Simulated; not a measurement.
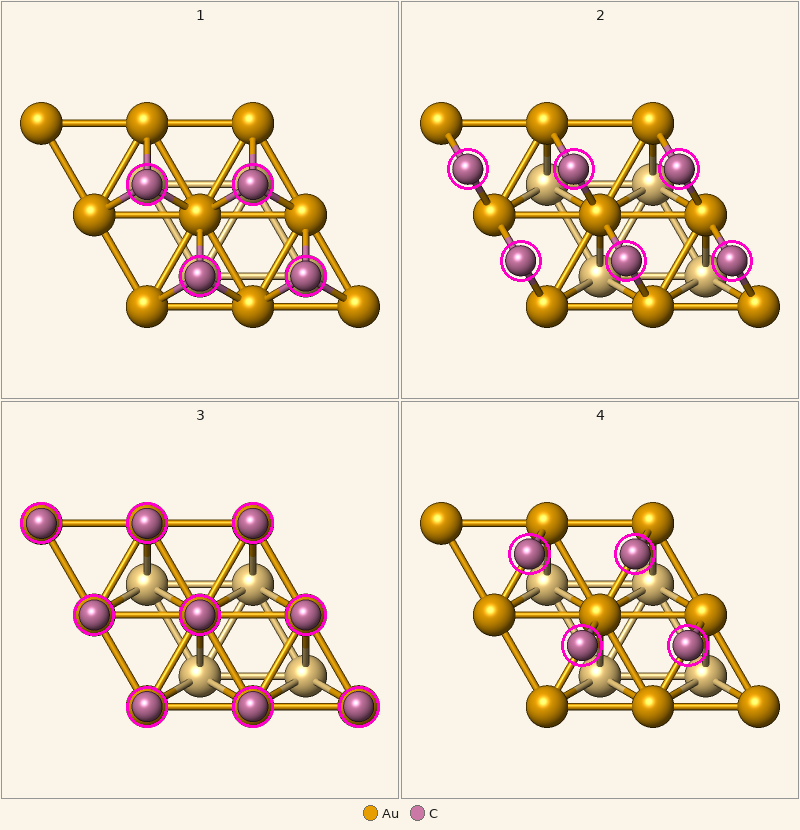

C on an Au(001) slab cut from the P6_3/mmc phase, its upper half relaxed before the scan (4 atoms of substrate and one adsorbate in a 1 × 1 cell). C is moved over the surface cell; relaxed at each place: the height of the adsorbate's atoms; substrate rigid; the origin of the map has the adsorbate above Au4. Places are given modulo a cell vector. The map is drawn in real space over the plane of the surface. The scan uses a 6 × 6 grid; 10 points were computed and 26 follow by symmetry. Energies are in eV, from the lowest grid point. With one adsorbate in each 1 × 1 cell, its nearest image is 2.8 Å away, so neighbouring adsorbates interact. Level of theory: DFT LDA, scalar-relativistic, plane waves, PAW. Settings: cutoff 420 eV, k-mesh 9×9×1, gaussian smearing 0.1 eV, no spin polarisation.

The numbered pictures are structures from this grid. Rings mark the moved atoms.

Question: Rank them by energy, lowest first.

Answer: 1, at a threefold hollow over a second-layer Au atom, (4/6, 2/6) of the cell vectors: 0.11 eV; 2, at a bridge site between two Au atoms, (0/6, 3/6) of the cell vectors: 0.45 eV; 3, at the top site over a surface Au atom, (0/6, 0/6) of the cell vectors: 0.55 eV; 4, at (4/6, 4/6) of the cell vectors [nearest 1 Au at 2.00 Å]: 0.73 eV.

The map, with the structures marked:

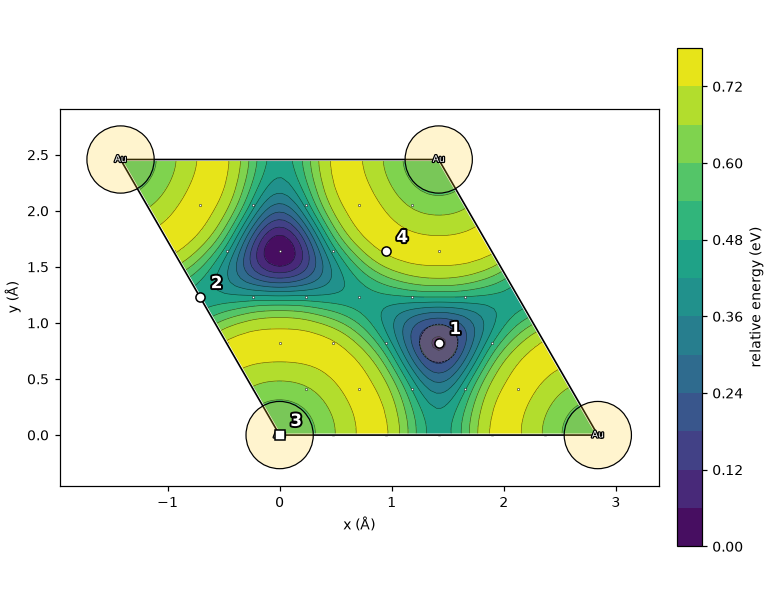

Drawn: filled contours, dots at the grid points, labelled circles for the atoms of the top layer and small ones for the second layer, the outline of one cell of the plane. Between grid points the surface is interpolated.

The run behind this (5 atoms in its input) took 13 min on one thread of Arm Neoverse V1. The command was `dft run input.yaml --threads 1 --pin off --max-ram 3072MiB --backend cpu --events-out ev --progress --plain --runs-dir out`. The host was shared, and the program was a development build.
